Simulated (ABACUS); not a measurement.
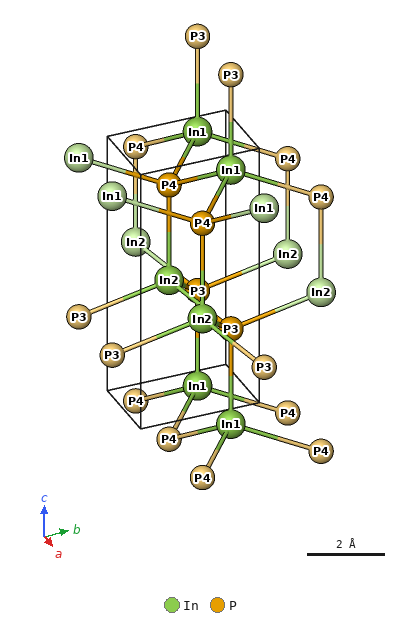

*The structure (ball-and-stick view of the cell of the calculation, repeated 2 × 1 × 1, seen slightly off an axis; neighbours outside the cell are drawn fainter; atoms are numbered from 1 in the order of the input).*

# Band-structure run, with input and output: InP (part 1 of 2)

System: InP (4 atoms in the cell).
Method: Kohn-Sham DFT of a periodic cell, r2SCAN, SG15 ONCV 1.2 PBE, no spin polarisation (ABACUS 3.10.1).

The structure derives from a Materials Project entry. It belongs to a series of runs on one base structure; here: bands on the converged density.

**Output**
```
ABACUS v3.10.1

               Atomic-orbital Based Ab-initio Computation at UStc

 ------------------------------------------------------------------------------------

 READING GENERAL INFORMATION
                           global_out_dir = OUT.InP/
                           global_in_card = INPUT
                               pseudo_dir = ./
                              orbital_dir =
                                    DSIZE = 4
                                    GSIZE = 1

 READING UNITCELL INFORMATION
                                    ntype = 2
                  lattice constant (Bohr) = 1.88973
              lattice constant (Angstrom) = 1

 READING ATOM TYPE 1
                               atom label = In
                      L=0, number of zeta = 1
                      L=1, number of zeta = 1
                      L=2, number of zeta = 1
             number of atom for this type = 2

 READING ATOM TYPE 2
                               atom label = P
                      L=0, number of zeta = 1
                      L=1, number of zeta = 1
                      L=2, number of zeta = 1
             number of atom for this type = 2

                        TOTAL ATOM NUMBER = 4
DIRECT COORDINATES
    atom                   x                   y                   z     mag                  vx                  vy                  vz
taud_In1            0.3333333333        0.6666666667        0.0001962500  0.0000        0.0000000000        0.0000000000        0.0000000000
taud_In2            0.6666666667        0.3333333333        0.5001962500  0.0000        0.0000000000        0.0000000000        0.0000000000
taud_P1            0.3333333333        0.6666666667        0.3748047500  0.0000        0.0000000000        0.0000000000        0.0000000000
taud_P2            0.6666666667        0.3333333333        0.8748047500  0.0000        0.0000000000        0.0000000000        0.0000000000

                          Volume (Bohr^3) = 694.482
                             Volume (A^3) = 102.912

 Lattice vectors: (Cartesian coordinate: in unit of a_0)
             +4.16811                  +0                  +0
             -2.08406            +3.60969                  +0
                   +0                  +0            +6.83999
 Reciprocal vectors: (Cartesian coordinate: in unit of 2 pi/a_0)
            +0.239917           +0.138516                  -0
                   -0           +0.277032                  -0
                   +0                  -0           +0.146199
 The esolver type has been set to : ksdft_pw

                PAO radial cut off (Bohr) = 10

 Read in pseudopotential file is In_ONCV_PBE-1.2.upf
                     pseudopotential type = NC
          exchange-correlation functional = PBE
                 nonlocal core correction = 0
                        valence electrons = 13
                                     lmax = 2
                           number of zeta = 0
                     number of projectors = 6
                           L of projector = 0
                           L of projector = 0
                           L of projector = 1
                           L of projector = 1
                           L of projector = 2
                           L of projector = 2
 XC functional updated to : MGGA_X_R2SCAN+MGGA_C_R2SCAN
          exchange-correlation functional = MGGA_X_R2SCAN+MGGA_C_R2SCAN
                PAO radial cut off (Bohr) = 10

 Read in pseudopotential file is P_ONCV_PBE-1.2.upf
                     pseudopotential type = NC
          exchange-correlation functional = PBE
                 nonlocal core correction = 0
                        valence electrons = 5
                                     lmax = 1
                           number of zeta = 0
                     number of projectors = 4
                           L of projector = 0
                           L of projector = 0
                           L of projector = 1
                           L of projector = 1
 XC functional updated to : MGGA_X_R2SCAN+MGGA_C_R2SCAN
          exchange-correlation functional = MGGA_X_R2SCAN+MGGA_C_R2SCAN
     initial pseudo atomic orbital number = 0

 SETUP THE ELECTRONS NUMBER
            electron number of element In = 13
      total electron number of element In = 26
             electron number of element P = 5
       total electron number of element P = 10
            AUTOSET number of electrons:  = 36
                           occupied bands = 18
                                   NBANDS = 28
                                   NLOCAL = 36

%%%%%%%%%%%%%%%%%%%%%%%%%%%%%%%%%%%%%%%%%%%%%%%%%%%%%%%%%%%%%%%%%%%%%%%%%%%%%%%%%%%%%%%%%%%%%%%%%%%%%%%%%%
 Warning: the number of valence electrons in pseudopotential > 3 for In: [Kr] 4d10 5s2 5p1
 Pseudopotentials with additional electrons can yield (more) accurate outcomes, but may be less efficient.
 If you're confident that your chosen pseudopotential is appropriate, you can safely ignore this warning.
%%%%%%%%%%%%%%%%%%%%%%%%%%%%%%%%%%%%%%%%%%%%%%%%%%%%%%%%%%%%%%%%%%%%%%%%%%%%%%%%%%%%%%%%%%%%%%%%%%%%%%%%%%

 SETUP THE PLANE WAVE BASIS
 energy cutoff for charge/potential (unit:Ry) = 328
            fft grid for charge/potential = [ 45, 45, 75 ]
                        fft grid division = [ 1, 1, 1 ]
        big fft grid for charge/potential = [ 45, 45, 75 ]
                                     nbxx = 151875
                                     nrxx = 151875

 SETUP PLANE WAVES FOR CHARGE/POTENTIAL
                    number of plane waves = 69663
                         number of sticks = 1393

 PARALLEL PW FOR CHARGE/POTENTIAL
     PROC   COLUMNS(POT)             PW
        1           1393          69663
 --------------- sum -------------------
        1           1393          69663
                            number of |g| = 3113
                                  max |g| = 29.6671
                                  min |g| = 0

----------- Double Check Mixing Parameters Begin ------------
mixing_type: broyden
mixing_beta: 0.7
mixing_gg0: 1
mixing_gg0_min: 0.1
mixing_ndim: 8
----------- Double Check Mixing Parameters End ------------

 SETUP K-POINTS
                                    nspin = 1
                                   nkstot = 93
K-POINTS DIRECT COORDINATES
 KPOINTS    DIRECT_X    DIRECT_Y    DIRECT_Z  WEIGHT
       1  0.00000000  0.00000000  0.00000000  1.0000
       2  0.05000000  0.00000000  0.00000000  1.0000
       3  0.10000000  0.00000000  0.00000000  1.0000
       4  0.15000000  0.00000000  0.00000000  1.0000
       5  0.20000000  0.00000000  0.00000000  1.0000
       6  0.25000000  0.00000000  0.00000000  1.0000
       7  0.30000000  0.00000000  0.00000000  1.0000
       8  0.35000000  0.00000000  0.00000000  1.0000
       9  0.40000000  0.00000000  0.00000000  1.0000
      10  0.45000000  0.00000000  0.00000000  1.0000
      11  0.50000000  0.00000000  0.00000000  1.0000
      12  0.48333333  0.03333333  0.00000000  1.0000
      13  0.46666667  0.06666667  0.00000000  1.0000
      14  0.45000000  0.10000000  0.00000000  1.0000
      15  0.43333333  0.13333333  0.00000000  1.0000
      16  0.41666666  0.16666666  0.00000000  1.0000
      17  0.40000000  0.20000000  0.00000000  1.0000
      18  0.38333333  0.23333333  0.00000000  1.0000
      19  0.36666666  0.26666666  0.00000000  1.0000
      20  0.35000000  0.30000000  0.00000000  1.0000
      21  0.33333333  0.33333333  0.00000000  1.0000
      22  0.30000000  0.30000000  0.00000000  1.0000
      23  0.26666666  0.26666666  0.00000000  1.0000
      24  0.23333333  0.23333333  0.00000000  1.0000
      25  0.20000000  0.20000000  0.00000000  1.0000
      26  0.16666666  0.16666666  0.00000000  1.0000
      27  0.13333333  0.13333333  0.00000000  1.0000
      28  0.10000000  0.10000000  0.00000000  1.0000
      29  0.06666667  0.06666667  0.00000000  1.0000
      30  0.03333333  0.03333333  0.00000000  1.0000
[... 63 further k points ...]

           k-point number in this process = 24
       minimum distributed K point number = 23

[... K-POINTS CARTESIAN COORDINATES: 24 rows ...]

[... K-POINTS DIRECT COORDINATES: 24 rows ...]

 SETUP PLANE WAVES FOR WAVE FUNCTIONS
     energy cutoff for wavefunc (unit:Ry) = 82
              fft grid for wave functions = [ 45, 45, 75 ]
                    number of plane waves = 10287
                         number of sticks = 385

 PARALLEL PW FOR WAVE FUNCTIONS
     PROC   COLUMNS(POT)             PW
        1            385          10287
 --------------- sum -------------------
        1            385          10287

 SETUP NONLOCAL PSEUDOPOTENTIALS IN PLANE WAVE BASIS
 In non-local projectors:
 projector 1 L=0
 projector 2 L=0
 projector 3 L=1
 projector 4 L=1
 projector 5 L=2
 projector 6 L=2
 P non-local projectors:
 projector 1 L=0
 projector 2 L=0
 projector 3 L=1
 projector 4 L=1
      TOTAL NUMBER OF NONLOCAL PROJECTORS = 52

 Init Non-Local PseudoPotential table :
 Init Non-Local-Pseudopotential done.

                                     npwx = 8730

 -------------------------------------------
 NONSELF-CONSISTENT
 -------------------------------------------
                                 init_chg = file
 try to read charge from file
 Read in the charge density: OUT.InP//InP-CHARGE-DENSITY.restart
 try to read kinetic energy density from file
 Read in the kinetic energy density: OUT.InP//InP-TAU-DENSITY.restart

 PW ALGORITHM --------------- ION=   1  ELEC=   1--------------------------------

 k(1/93) Iter steps (avg)=25 threshold=1e-07

 k(2/93) Iter steps (avg)=27 threshold=1e-07

 k(3/93) Iter steps (avg)=23 threshold=1e-07
 k(4/93) Iter steps (avg)=17 threshold=1e-07
 k(5/93) Iter steps (avg)=18 threshold=1e-07
 k(6/93) Iter steps (avg)=19 threshold=1e-07

 k(7/93) Iter steps (avg)=23 threshold=1e-07
 k(8/93) Iter steps (avg)=28 threshold=1e-07

 k(9/93) Iter steps (avg)=23 threshold=1e-07
 k(10/93) Iter steps (avg)=24 threshold=1e-07
 k(11/93) Iter steps (avg)=27 threshold=1e-07
 k(12/93) Iter steps (avg)=26 threshold=1e-07
 k(13/93) Iter steps (avg)=25 threshold=1e-07
 k(14/93) Iter steps (avg)=28 threshold=1e-07
 k(15/93) Iter steps (avg)=26 threshold=1e-07
 k(16/93) Iter steps (avg)=25 threshold=1e-07
 k(17/93) Iter steps (avg)=23 threshold=1e-07
 k(18/93) Iter steps (avg)=25 threshold=1e-07
 k(19/93) Iter steps (avg)=27 threshold=1e-07
 k(20/93) Iter steps (avg)=28 threshold=1e-07
 k(21/93) Iter steps (avg)=28 threshold=1e-07
 k(22/93) Iter steps (avg)=23 threshold=1e-07
 k(23/93) Iter steps (avg)=24 threshold=1e-07
 k(24/93) Iter steps (avg)=22 threshold=1e-07
[... levels at 24 k points of this process ...]

 Density error is 0.00000000000
                          Error Threshold = 1.00000000000e-07
----------------------------------------------------------
     Energy           Rydberg                 eV
----------------------------------------------------------
 E_KohnSham     -233.9705298054      -3183.3323694322
 E_KS(sigma->0) -233.9705269431      -3183.3323304886
 E_Harris       -233.9705298054      -3183.3323694322
 E_band         -7.2855342341        -99.1247785579
 E_one_elec     -84.0078854632       -1142.9859192302
 E_Hartree      61.1172155802        831.5423777853
 E_xc           -33.1329509909       -450.7969250314
 E_Ewald        -177.9469032069      -2421.0918250687
 E_entropy(-TS) -0.0000057246        -0.0000778872
 E_descf        0.0000000000         0.0000000000
 E_exx          0.0000000000         0.0000000000
 E_Fermi        0.5552298521         7.5542896885
----------------------------------------------------------
```

The ABACUS run behind this: 4 atoms in its input, one SCF iteration, on 4 MPI ranks of AMD EPYC 9R45 (Zen 5). Command: `OMP_NUM_THREADS=1 mpirun -np 4 abacus > log`.
